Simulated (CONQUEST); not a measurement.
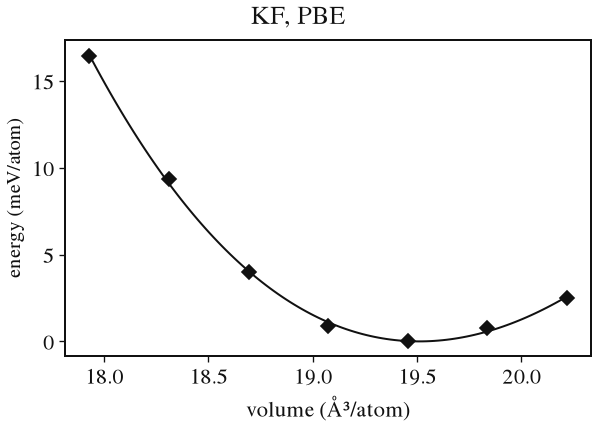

The picture above shows the energy against volume for KF, space group Fm-3m (No. 225).

The given structure:
```
K F
1.0
     3.77857    0.00000    0.00000
     0.00000    3.77857    0.00000
     0.00000    0.00000    5.34370
K F
2 2
Direct
  0.00000 0.00000 0.00000
  0.50000 0.50000 0.50000
  0.00000 0.00000 0.50000
  0.50000 0.50000 0.00000
```

How it was computed, with CONQUEST 1.3: DFT in numerical atomic orbitals with pseudopotentials, no spin polarisation; energies at scaled volumes of the given cell, shape and fractions fixed, counted from the fit's minimum, third-order Birch-Murnaghan fit. Level: PBE.

k mesh 7×7×5; occupations Fermi–Dirac; smearing width 0.05 eV; potentials PseudoDojo NC PBE; program settings basis DZP, grid points 40,40,60.

This calculation gives: equilibrium volume 19.51 Å³/atom and bulk modulus 34.7 GPa.

Now K is replaced by Li on all its sites, which gives LiF in the same structure. The second calculation uses k mesh 9×9×7. How do these quantities change?

The equilibrium volume falls from 19.51 to 8.50 Å³/atom (−56 %) and the bulk modulus rises from 34.7 to 71.9 GPa (+107 %).

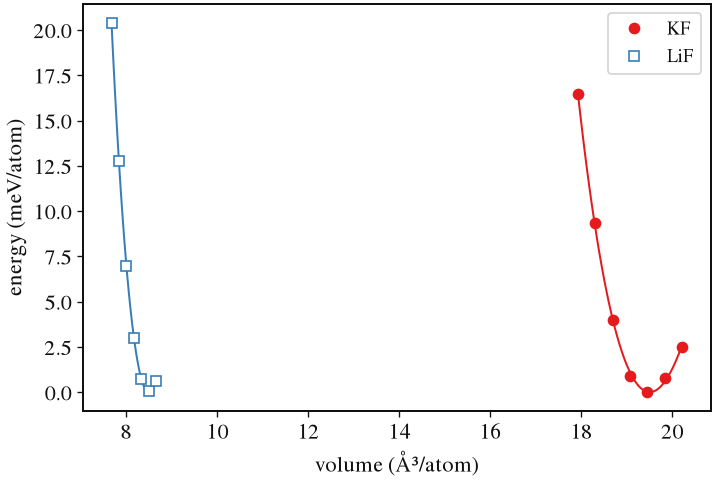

The two results together.

V0 and the bulk modulus come from third-order Birch–Murnaghan fits.

Run times: two timed runs behind this (PBE equation of state) needed 19 min of wall time each, on one thread of Intel Xeon Platinum 8375C (Ice Lake) or Intel Xeon Platinum 8488C (Sapphire Rapids). The hosts were shared with other jobs, which can slow a run.
